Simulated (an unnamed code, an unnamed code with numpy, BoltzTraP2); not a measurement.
# MgTe: band edges, effective masses and transport, part 3 of 3

How do electrons and holes move in MgTe? Find the band edges, their curvature and the transport coefficients against doping.

unnamed code; DFT LDA, scalar-relativistic, plane waves, PAW.

So far, gap on the ground-state mesh (eV): step 2 (a first look on a coarse mesh) 0.756; step 3 (relaxation) 0.766; step 4 (tight relaxation) 0.764; step 8 (curvature at the band edges) 0.764.

## (9) Boltzmann transport at constant relaxation time

Boltzmann transport with one relaxation time: doping only moves the chemical potential, and τ drops out of the Seebeck and Hall coefficients.

This step: DFT LDA, scalar-relativistic, plane waves, PAW (unnamed code with numpy post-processing).

This step gave:

```yaml
hole_density_of_states_mass_at_300_k: 0.897 m_e, all valleys
electron_density_of_states_mass_at_300_k: 0.443 m_e, all valleys; rough where light
gap_used: 0.7644 eV
```

Rigid bands, constant relaxation time; rows that the mesh does not resolve are left out; y agrees with x. Transport, by row, the first 40 of 48 rows:

| T (K) | doping (cm^-3, + holes) | mu - E_VBM (eV) | S x (uV/K) | S z (uV/K) | sigma/tau x (1/(Ω m s)) | sigma/tau z (1/(Ω m s)) | kappa_e/tau x (W/(m K s)) | kappa_e/tau z (W/(m K s)) | S² sigma/tau x (W/(m K² s)) | S² sigma/tau z (W/(m K² s)) | R_H, B along z (cm³/C) | Lorenz number (1e-8 V²/K²) | conductivity mass (m_e) | minority/majority carriers | mean S with tau ~ 1/DOS (uV/K) |
| --- | --- | --- | --- | --- | --- | --- | --- | --- | --- | --- | --- | --- | --- | --- | --- |
| 300 | -1.00e21 | 1.474 | -15.5 | -18.6 | 6.65e19 | 9.98e19 | 4.97e14 | 7.64e14 | 1.59e10 | 3.47e10 | -0.00623 | 2.51 | 0.363 | 3.70e-27 | 7 |
| 300 | -3.00e20 | 1.105 | -31.6 | -31.8 | 2.37e19 | 3.31e19 | 1.70e14 | 2.39e14 | 2.37e10 | 3.35e10 | -0.0206 | 2.4 | 0.315 | 1.90e-20 | -17.9 |
| 300 | -1.00e20 | 0.9311 | -63.6 | -62.3 | 8.28e18 | 1.17e19 | 5.67e13 | 8.05e13 | 3.35e10 | 4.54e10 | -0.0621 | 2.29 | 0.299 | 4.90e-17 | -41.1 |
| 300 | -3.00e19 | 0.8341 | -124.7 | -123.1 | 2.53e18 | 3.66e18 | 1.60e13 | 2.29e13 | 3.94e10 | 5.55e10 | -0.208 | 2.1 | 0.291 | 6.90e-15 | -88.6 |
| 300 | -1.00e19 | 0.7839 | -200.7 | -200.3 | 8.56e17 | 1.24e18 | 5.08e12 | 7.23e12 | 3.45e10 | 4.98e10 | -0.623 | 1.96 | 0.286 | 1.40e-13 | -157.4 |
| 300 | -3.00e18 | 0.7447 | -296.7 | -296.9 | 2.59e17 | 3.74e17 | 1.49e12 | 2.11e12 | 2.28e10 | 3.30e10 | -2.08 | 1.9 | 0.284 | 2.20e-12 | -249.7 |
| 300 | -1.00e18 | 0.7139 | -388.9 | -389.4 | 8.66e16 | 1.25e17 | 4.92e11 | 6.98e11 | 1.31e10 | 1.90e10 | -6.22 | 1.88 | 0.283 | 2.20e-11 | -340.9 |
| 300 | -1.00e17 | 0.6533 | -586.3 | -586.8 | 8.68e15 | 1.25e16 | 4.90e10 | 6.95e10 | 2.98e9 | 4.31e9 | -62.2 | 1.87 | 0.283 | 2.30e-9 | -537.7 |
| 300 | 1.00e17 | 0.1386 | 728.8 | 652.2 | 1.50e15 | 1.36e16 | 1.52e10 | 6.24e10 | 7.99e8 | 5.78e9 | 60.2 | 1.86 | 0.509 | 2.30e-9 | 599 |
| 300 | 1.00e18 | 0.0787 | 531.2 | 454.2 | 1.51e16 | 1.35e17 | 1.52e11 | 6.24e11 | 4.25e9 | 2.79e10 | 6.01 | 1.87 | 0.511 | 2.20e-11 | 400.9 |
| 300 | 3.00e18 | 0.0495 | 438.5 | 360.5 | 4.52e16 | 4.02e17 | 4.59e11 | 1.87e12 | 8.70e9 | 5.23e10 | 2 | 1.88 | 0.515 | 2.40e-12 | 307.2 |
| 300 | 1.00e19 | 0.0159 | 341.2 | 260.2 | 1.51e17 | 1.30e18 | 1.55e12 | 6.18e12 | 1.76e10 | 8.78e10 | 0.599 | 1.93 | 0.528 | 2.00e-13 | 206.6 |
| 300 | 3.00e19 | -0.0192 | 264 | 174.9 | 4.62e17 | 3.56e18 | 4.77e12 | 1.81e13 | 3.22e10 | 1.09e11 | 0.198 | 2.05 | 0.566 | 1.70e-14 | 120.6 |
| 300 | 1.00e20 | -0.0685 | 204.2 | 99.9 | 1.67e18 | 9.04e18 | 1.59e13 | 5.38e13 | 6.96e10 | 9.02e10 | 0.0575 | 2.31 | 0.683 | 7.50e-16 | 41.3 |
| 300 | 3.00e20 | -0.1254 | 155.5 | 65.6 | 5.97e18 | 1.66e19 | 4.40e13 | 1.20e14 | 1.44e11 | 7.15e10 | 0.0186 | 2.43 | 0.888 | 2.80e-17 | 1.7 |
| 300 | 1.00e21 | -0.2097 | 85.2 | 56.7 | 2.34e19 | 3.28e19 | 1.54e14 | 2.41e14 | 1.70e11 | 1.06e11 | 0.00593 | 2.3 | 1.06 | 3.20e-19 | 47 |
| 600 | -1.00e21 | 1.462 | -34.5 | -41.6 | 6.64e19 | 1.01e20 | 1.02e15 | 1.61e15 | 7.89e10 | 1.75e11 | -0.00622 | 2.6 | 0.361 | 4.80e-14 | 7.3 |
| 600 | -3.00e20 | 1.099 | -61.6 | -62.9 | 2.34e19 | 3.30e19 | 3.19e14 | 4.56e14 | 8.91e10 | 1.31e11 | -0.0206 | 2.28 | 0.317 | 1.80e-10 | -37.1 |
| 600 | -1.00e20 | 0.9181 | -116.5 | -115.4 | 8.19e18 | 1.16e19 | 1.03e14 | 1.46e14 | 1.11e11 | 1.54e11 | -0.062 | 2.1 | 0.303 | 1.80e-8 | -81 |
| 600 | -3.00e19 | 0.805 | -199.7 | -197.9 | 2.50e18 | 3.57e18 | 2.93e13 | 4.17e13 | 9.97e10 | 1.40e11 | -0.207 | 1.95 | 0.296 | 5.30e-7 | -155.1 |
| 600 | -1.00e19 | 0.7325 | -287.1 | -285.4 | 8.39e17 | 1.20e18 | 9.55e12 | 1.36e13 | 6.92e10 | 9.80e10 | -0.622 | 1.89 | 0.294 | 6.50e-6 | -238.8 |
| 600 | -3.00e18 | 0.6646 | -388.1 | -386.5 | 2.52e17 | 3.62e17 | 2.85e12 | 4.06e12 | 3.80e10 | 5.41e10 | -2.07 | 1.88 | 0.293 | 8.00e-5 | -338.3 |
| 600 | -1.00e18 | 0.6062 | -481.6 | -479.6 | 8.43e16 | 1.21e17 | 9.74e11 | 1.43e12 | 1.96e10 | 2.78e10 | -6.22 | 1.95 | 0.292 | 7.40e-4 | -431.5 |
| 600 | -1.00e17 | 0.4899 | -647.1 | -609.2 | 9.16e15 | 1.34e16 | 3.68e11 | 9.76e11 | 3.83e9 | 4.99e9 | -56.2 | 8.99 | - | 0.066 | -613.6 |
| 600 | 1.00e17 | 0.3493 | 496.6 | 605.9 | 2.68e15 | 8.55e15 | 9.46e11 | 1.40e12 | 6.61e8 | 3.14e9 | -9.79 | 39.4 | - | 0.066 | 78.8 |
| 600 | 1.00e18 | 0.2336 | 699.5 | 579.2 | 1.96e16 | 7.19e16 | 4.32e11 | 9.40e11 | 9.57e9 | 2.41e10 | 5.83 | 2.71 | 0.762 | 7.50e-4 | 499.3 |
| 600 | 3.00e18 | 0.1766 | 610.3 | 486.9 | 5.85e16 | 2.14e17 | 9.61e11 | 2.40e12 | 2.18e10 | 5.08e10 | 1.98 | 2.17 | 0.765 | 8.30e-5 | 415.6 |
| 600 | 1.00e19 | 0.1135 | 508.1 | 385.1 | 1.96e17 | 7.04e17 | 3.07e12 | 7.79e12 | 5.05e10 | 1.04e11 | 0.595 | 2.12 | 0.772 | 7.40e-6 | 314.4 |
| 600 | 3.00e19 | 0.0542 | 415.9 | 295.1 | 5.94e17 | 2.02e18 | 9.07e12 | 2.29e13 | 1.03e11 | 1.76e11 | 0.198 | 2.13 | 0.79 | 7.80e-7 | 223.7 |
| 600 | 1.00e20 | -0.0156 | 318.6 | 206.1 | 2.04e18 | 5.94e18 | 2.94e13 | 7.18e13 | 2.08e11 | 2.53e11 | 0.0589 | 2.17 | 0.842 | 6.10e-8 | 133 |
| 600 | 3.00e20 | -0.0894 | 233.8 | 144.5 | 6.55e18 | 1.39e19 | 8.58e13 | 1.85e14 | 3.58e11 | 2.91e11 | 0.0194 | 2.2 | 0.939 | 4.90e-9 | 74.3 |
| 600 | 1.00e21 | -0.1954 | 143.9 | 101.2 | 2.40e19 | 3.29e19 | 3.02e14 | 4.51e14 | 4.97e11 | 3.37e11 | 0.00576 | 2.17 | 1.04 | 1.90e-10 | 66.6 |
| 900 | -1.00e21 | 1.444 | -54.1 | -65.1 | 6.59e19 | 1.02e20 | 1.52e15 | 2.47e15 | 1.93e11 | 4.33e11 | -0.00622 | 2.62 | 0.362 | 1.90e-9 | 2.2 |
| 900 | -3.00e20 | 1.087 | -89.8 | -92.8 | 2.31e19 | 3.28e19 | 4.53e14 | 6.71e14 | 1.86e11 | 2.82e11 | -0.0206 | 2.22 | 0.321 | 6.30e-7 | -55.4 |
| 900 | -1.00e20 | 0.8949 | -157.1 | -157.3 | 8.05e18 | 1.14e19 | 1.44e14 | 2.10e14 | 1.99e11 | 2.82e11 | -0.062 | 2.02 | 0.308 | 2.20e-5 | -115 |
| 900 | -3.00e19 | 0.7595 | -248.4 | -247.6 | 2.46e18 | 3.49e18 | 4.24e13 | 6.16e13 | 1.52e11 | 2.14e11 | -0.207 | 1.94 | 0.302 | 4.30e-4 | -200.7 |
| 900 | -1.00e19 | 0.6621 | -337.3 | -335.7 | 8.27e17 | 1.18e18 | 1.56e13 | 2.32e13 | 9.41e10 | 1.33e11 | -0.617 | 2.13 | 0.3 | 0.0045 | -288.6 |
| 900 | -3.00e18 | 0.5678 | -419.7 | -411.7 | 2.63e17 | 3.77e17 | 1.00e13 | 1.68e13 | 4.64e10 | 6.40e10 | -1.92 | 4.54 | - | 0.048 | -383.2 |
| 900 | -1.00e18 | 0.5013 | -418.4 | -384.6 | 1.20e17 | 1.77e17 | 1.46e13 | 2.56e13 | 2.10e10 | 2.62e10 | -3.92 | 14.6 | - | 0.26 | -440.4 |
| 900 | -1.00e17 | 0.455 | -300.8 | -226.8 | 7.65e16 | 1.20e17 | 2.11e13 | 3.56e13 | 6.92e9 | 6.16e9 | -5.12 | 31.7 | - | 0.87 | -452.1 |

Mean of the diagonal. Table of Seebeck coefficient by p-type doping:

| p-type doping (cm^-3) | 300 K (μV/K) | 600 K (μV/K) | 900 K (μV/K) |
| --- | --- | --- | --- |
| 1.0e17 | 703 | 533 | -220 |
| 1.0e18 | 506 | 659 | 93.6 |
| 3.0e18 | 412 | 569 | 452 |
| 1.0e19 | 314 | 467 | 518 |
| 3.0e19 | 234 | 376 | 443 |
| 1.0e20 | 169 | 281 | 345 |
| 3.0e20 | 126 | 204 | 259 |
| 1.0e21 | 75.7 | 130 | 173 |

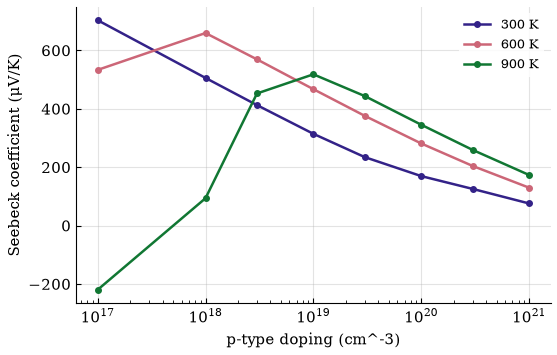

Seebeck coefficient against p-type doping.

The density of states has structure finer than the step of the table below, so its rows give means over 0.25 eV, whole bins alone (the curve runs from -1.5 to 2.26 eV). Peaks (eV: height): -0.800: 4.52.

The density of states by energy, zero at the valence-band maximum; means over each step:

| energy (eV) | density of states (states/eV/cell) |
| --- | --- |
| -1.25 | 3.39 |
| -1.00 | 3.84 |
| -0.75 | 3.63 |
| -0.50 | 2.01 |
| -0.25 | 1.15 |
| 0.00 | 0.0852 |
| 0.25 | 0 |
| 0.50 | 0 |
| 0.75 | 0.0206 |
| 1.00 | 0.110 |
| 1.25 | 0.176 |
| 1.50 | 0.315 |
| 1.75 | 0.737 |
| 2.00 | 1.21 |

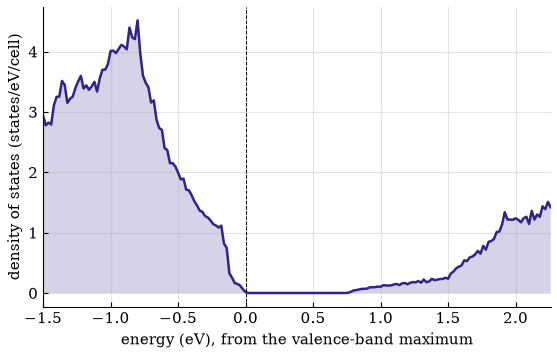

Density of states against energy.

The hot, lightly doped rows show conduction by both carriers. Its onset is set by the gap, which a semilocal level does not get right.

Settings: bands on 18×18×10 points, 1430 star functions (5 a point), sums on 108×108×60; no shift of the gap.

The thermal density-of-states mass of electrons, 0.44 mₑ, agrees with 0.45 mₑ from the curvature and the valley count.

## (10) BoltzTraP2

A public code on the same bands checks the own sums.

This step: DFT LDA, scalar-relativistic, plane waves, PAW; rigid bands, constant relaxation time (BoltzTraP2 26.3.1).

On the command line:

```bash
> btp2 -vv -n 2 interpolate -m 5 -e -0.1 -E 0.1 boltztrap.boltztrap
> btp2 -vv -n 2 integrate interpolation.bt2 300:1000:300
```

Numbers of over 12 decimals in the logs are rounded to 6 here.

The program printed:

```text
[... loader messages cut ...]
INFO    │ successfully loaded a VASP calculation
INFO    │ Fermi energy: 0.312429
INFO    │ Number of independent second-order linear response tensors: 2
INFO    │ Nvalence (before BANDANA) = 52.0
INFO    │ BANDANA output
INFO    │ 21 0.120398 0.276011 True
INFO    │ 22 0.156534 0.284516 True
INFO    │ 23 0.156534 0.292785 True
INFO    │ 24 0.202917 0.293921 True
INFO    │ 25 0.212375 0.298385 True
INFO    │ 26 0.326477 0.432868 True
INFO    │ 27 0.375264 0.515595 True
INFO    │ Nvalence (after BANDANA chops off low and high lying bands) = 10.0
INFO    │ there are 222 irreducible k points in the input
INFO    │ 1110 irreducible k points have been requested
INFO    │ 24 unique rotations
INFO    │ 26640 total k points in the sphere
INFO    │ 1353 irreducible k points have been generated
INFO    │ the interpolation took 0.268 s
INFO    │ about to save the results to <dir>
INFO    │ saving the results took 0.0671 s
INFO    │ successfully loaded a BT2 calculation
INFO    │ Fermi energy: 0.312429
INFO    │ sucessfully loaded interpolation.bt2
INFO    │ rebuilding the bands took 0.402 s
INFO    │ computing the DOS took 0.206 s
INFO    │ smoothing the DOS took 0.000755 s
INFO    │ Temperatures: [300. 600. 900.]
INFO    │ Fermi level from DFT: 0.312429
INFO    │ Refined Fermi level: 0.312575
INFO    │ Intrinsic chemical potential for each T: [0.31257547 0.31257547 0.31257547]
INFO    │ Chemical potentials: [0.14719393 0.14766849 0.14814304 0.14861759 0.14909214 0.1495667
INFO    │  ...
INFO    │ computing the FD moments took 0.263 s
INFO    │ trace output file: interpolation.trace
INFO    │ conductivity/seebeck output file: interpolation.condtens
INFO    │ Hall coefficient output file: interpolation.halltens
INFO    │ JSON output file: interpolation.btj
```

Run time: 5 s. Hardware: 2 threads of Arm Neoverse V1, shared host; peak memory 0.74 GiB.

Resolved: 1.6 or more steps of the interpolation mesh to the thermal or Fermi wavevector, and some 400 points in the thermal shell; interpolated between the rows of .condtens and .halltens to the stated doping; y agrees with x. Transport, by row:

| T (K) | doping (cm^-3, + holes) | mu - E_VBM (eV) | S x (uV/K) | S z (uV/K) | sigma/tau x (1/(Ω m s)) | sigma/tau z (1/(Ω m s)) | kappa_e/tau x (W/(m K s)) | kappa_e/tau z (W/(m K s)) | R_H xyz, B along z (cm³/C) | resolved by the mesh |
| --- | --- | --- | --- | --- | --- | --- | --- | --- | --- | --- |
| 300 | -1.00e21 | 1.475 | -22.9 | -25.6 | 6.76e19 | 9.11e19 | 4.80e14 | 7.88e14 | -0.00607 | no |
| 300 | -3.00e20 | 1.105 | -30.1 | -45.1 | 2.37e19 | 3.27e19 | 1.73e14 | 2.42e14 | -0.0207 | no |
| 300 | -1.00e20 | 0.9308 | -62 | -65.6 | 8.38e18 | 1.16e19 | 5.61e13 | 8.52e13 | -0.0612 | no |
| 300 | -3.00e19 | 0.8349 | -126.3 | -134.5 | 2.53e18 | 3.59e18 | 1.63e13 | 2.23e13 | -0.208 | no |
| 300 | -1.00e19 | 0.784 | -201.8 | -195 | 8.46e17 | 1.21e18 | 5.06e12 | 8.17e12 | -0.633 | no |
| 300 | -1.00e18 | 0.7134 | -392.3 | -381.2 | 8.35e16 | 1.26e17 | 4.79e11 | 7.35e11 | -6.47 | no |
| 300 | 1.00e18 | 0.0791 | 523.4 | 479.7 | 1.56e16 | 1.24e17 | 1.60e11 | 4.19e11 | 5.73 | yes |
| 300 | 1.00e19 | 0.0162 | 335.7 | 275.7 | 1.56e17 | 1.26e18 | 1.61e12 | 4.60e12 | 0.572 | yes |
| 300 | 3.00e19 | -0.0188 | 261.4 | 175.6 | 4.67e17 | 3.67e18 | 4.85e12 | 1.60e13 | 0.19 | yes |
| 300 | 1.00e20 | -0.0678 | 203.2 | 97.5 | 1.67e18 | 8.94e18 | 1.59e13 | 5.68e13 | 0.0551 | no |
| 300 | 3.00e20 | -0.1249 | 155.3 | 63.8 | 5.94e18 | 1.69e19 | 4.42e13 | 1.17e14 | 0.0182 | yes |
| 300 | 1.00e21 | -0.2099 | 84.8 | 57.5 | 2.35e19 | 3.26e19 | 1.54e14 | 2.41e14 | 0.00611 | yes |
| 600 | -1.00e21 | 1.462 | -35.6 | -44.1 | 6.62e19 | 9.87e19 | 1.02e15 | 1.66e15 | -0.00623 | yes |
| 600 | -3.00e20 | 1.098 | -62.5 | -64.8 | 2.35e19 | 3.32e19 | 3.17e14 | 4.52e14 | -0.0206 | yes |
| 600 | -1.00e20 | 0.9179 | -116.2 | -115 | 8.20e18 | 1.17e19 | 1.03e14 | 1.46e14 | -0.0619 | no |
| 600 | -3.00e19 | 0.8051 | -200.3 | -199.7 | 2.50e18 | 3.59e18 | 2.92e13 | 4.14e13 | -0.207 | yes |
| 600 | -1.00e19 | 0.7326 | -288.1 | -286.7 | 8.37e17 | 1.20e18 | 9.50e12 | 1.37e13 | -0.624 | yes |
| 600 | -1.00e18 | 0.6062 | -482.9 | -480 | 8.38e16 | 1.21e17 | 9.64e11 | 1.46e12 | -6.26 | yes |
| 600 | 1.00e18 | 0.2341 | 697.7 | 581.6 | 1.96e16 | 7.14e16 | 4.35e11 | 9.04e11 | 5.78 | yes |
| 600 | 1.00e19 | 0.1139 | 506.8 | 387 | 1.96e17 | 7.01e17 | 3.10e12 | 7.47e12 | 0.591 | yes |
| 600 | 3.00e19 | 0.0546 | 414.8 | 295.8 | 5.95e17 | 2.03e18 | 9.15e12 | 2.23e13 | 0.197 | yes |
| 600 | 1.00e20 | -0.0152 | 318 | 205.3 | 2.05e18 | 5.97e18 | 2.96e13 | 7.15e13 | 0.0588 | yes |
| 600 | 3.00e20 | -0.0891 | 233.6 | 143.6 | 6.55e18 | 1.39e19 | 8.59e13 | 1.86e14 | 0.0195 | yes |
| 600 | 1.00e21 | -0.1954 | 143.6 | 101.2 | 2.40e19 | 3.28e19 | 3.03e14 | 4.52e14 | 0.00584 | yes |
| 900 | -1.00e21 | 1.444 | -54.6 | -65.9 | 6.57e19 | 1.01e20 | 1.52e15 | 2.50e15 | -0.00624 | yes |
| 900 | -3.00e20 | 1.086 | -89.9 | -92.7 | 2.31e19 | 3.28e19 | 4.50e14 | 6.68e14 | -0.0206 | yes |
| 900 | -1.00e20 | 0.8946 | -157.3 | -156.9 | 8.06e18 | 1.15e19 | 1.44e14 | 2.10e14 | -0.062 | no |
| 900 | -3.00e19 | 0.7595 | -248.8 | -248 | 2.46e18 | 3.51e18 | 4.23e13 | 6.14e13 | -0.207 | yes |
| 900 | -1.00e19 | 0.662 | -337.8 | -336.2 | 8.27e17 | 1.18e18 | 1.55e13 | 2.32e13 | -0.617 | yes |
| 900 | -1.00e18 | 0.5017 | -418 | -384.6 | 1.20e17 | 1.79e17 | 1.46e13 | 2.56e13 | -3.9 | yes |
| 900 | 1.00e18 | 0.3978 | 68.2 | 145.8 | 6.04e16 | 1.09e17 | 2.63e13 | 3.92e13 | -3.1 | yes |
| 900 | 1.00e19 | 0.2425 | 546.9 | 457.9 | 2.29e17 | 4.86e17 | 1.12e13 | 1.70e13 | 0.502 | yes |
| 900 | 3.00e19 | 0.1562 | 474.8 | 379.3 | 6.75e17 | 1.41e18 | 1.56e13 | 2.85e13 | 0.186 | yes |
| 900 | 1.00e20 | 0.0582 | 375.2 | 284.4 | 2.27e18 | 4.45e18 | 4.50e13 | 8.39e13 | 0.0561 | yes |
| 900 | 3.00e20 | -0.0391 | 284.1 | 207.6 | 7.01e18 | 1.18e19 | 1.34e14 | 2.30e14 | 0.0185 | yes |
| 900 | 1.00e21 | -0.1691 | 188.4 | 142.3 | 2.47e19 | 3.17e19 | 4.73e14 | 6.43e14 | 0.00536 | yes |

Where its mesh resolves the carriers it lies within 4 µV/K of the own sums, in the mean over directions.

## (11) A request that does not fit

In this try the input is made faulty on purpose, to show what that does.

An input tried on the way.

This step: DFT LDA, scalar-relativistic, plane waves, PAW (unnamed code).

Contents of input.yaml:

```yaml
crystal:
  lattice:
    - [4.136788616, 0.0, 0.0]
    - [-2.068394308, 3.5825640315, 0.0]
    - [0.0, 0.0, 6.7423476811]
  atoms:
    - { symbol: Mg, position: [0.0, 0.0, 0.5] }
    - { symbol: Mg, position: [0.0, 0.0, 0.0] }
    - { symbol: Te, position: [0.3333333333, 0.6666666667, 0.25] }
    - { symbol: Te, position: [0.6666666667, 0.3333333333, 0.75] }
kpoints:
  mp_grid: { grid: [10, 10, 4] }
hamiltonian:
  xc: lda
scf:
  occupations: { method: fixed }
output:
  forces: true
  stress: true
  eigenvalues: true
phonons:
  method: dfpt
  electron_phonon_deformation_potentials: {}
```

On the command line:

```bash
> dft run input.yaml --threads 2 --pin off --max-ram 5120MiB --backend cpu --events-out ev --progress --plain --runs-dir out
```

The program printed:

```text
Error: YAML parse error: error: line 23 column 43: missing field `window_half_width`
  --> <input>:23:43
   |
21 | phonons:
22 |   method: dfpt
23 |   electron_phonon_deformation_potentials: {}
   |                                           ^ missing field `window_half_width`
```

Run time: 0.01 s. Hardware: 2 threads; peak memory 0.21 GiB.

The program refused the input before any cycle.

The program's message: “Error: YAML parse error: error: line 23 column 43: missing field `window_half_width`
  --> <input>:23:43
   |
21 | phonons:
22 |   method: dfpt
23 |   electron_phonon_deformation_potentials: {}
   | …”

The fault put into the input: the export lacks its energy window, which has no default.

## (12) A request that does not fit

In this try the input is made faulty on purpose, to show what that does.

input.yaml, as its differences from that of step 11:

```diff
@@ -22,2 +22,3 @@
   method: dfpt
-  electron_phonon_deformation_potentials: {}
+  qpoints: [[0, 0, 0]]
+  electron_phonon_deformation_potentials: { window_half_width: 1.0 }
```

The program printed:

```text
Error: phonons.electron_phonon_deformation_potentials: without scf.occupations: <smearing|tetrahedron|explicit> — under fixed occupations the pass over k and k+q converges the filled bands alone, so the bands above them are not fit to be written, and the export is of the bands about the Fermi level of a smeared state; use a smeared scf.occupations method
```

Wall time 0.01 s (2 threads); peak memory 0.21 GiB.

The input was rejected at the start.

The program's message: “Error: phonons.electron_phonon_deformation_potentials: without scf.occupations: <smearing|tetrahedron|explicit> — under fixed occupations the pass over k and k+q converges the filled bands alone, so t …”

The fault put into the input: the export needs empty bands converged at k and k + q, which fixed occupations do not give.

## (13) Results

* gap: 0.764 eV, indirect
* valence-band maximum: Γ
* conduction-band minimum: K
* electron masses (mₑ): 0.224, 0.317, 0.317
* electron valleys: 2
* hole masses (mₑ): 0.102, 2.09, 2.09
* Seebeck coefficient at 300 K, n-type 1e19 cm⁻³ (x, y, z): -201, -201, -200 µV/K
* Seebeck coefficient at 300 K, p-type 1e19 cm⁻³ (x, y, z): 341, 341, 260 µV/K

In words: MgTe has an indirect gap of 0.76 eV at this level, from Γ to K, with conductivity masses of 0.28 mₑ (from the curvature) for electrons and 0.28 mₑ for holes. At 1e20 cm⁻³ and 300 K the power factor over τ is larger for holes, by a factor of 2.0; equal relaxation times are assumed, which favours heavy bands. At low doping and high temperature, carriers excited across this gap cut the Seebeck coefficient and raise the Lorenz number. BoltzTraP2 and the finer own interpolation differ by 0 µV/K in the median over 27 shared points, 3 at most. Between 1e17 and 1e18 cm⁻³ the Seebeck coefficient of holes falls by 198 µV/K, the (k/e) ln 10 = 198 µV/K a decade of a non-degenerate gas. Semilocal functionals usually give gaps that are too small, and light masses that are too light along with them. Spin–orbit coupling is left out, which can shift and split bands of the heavier elements. If the crystal is layered, the relaxed spacing and all that follows from it lack the dispersion forces that bind the layers.

[Launcher and loader lines and one remark on files are left out of these logs.]

[Logs are printed without paths, hosts, clocks, repeated set-up lines and the standing remarks that a program may print on its own settings, such as how far it seeks lower states.]

[Hosts, paths, dates, database ids (printed as entryN), source tags and the programs' standing remarks are cut or masked in the printed files.]
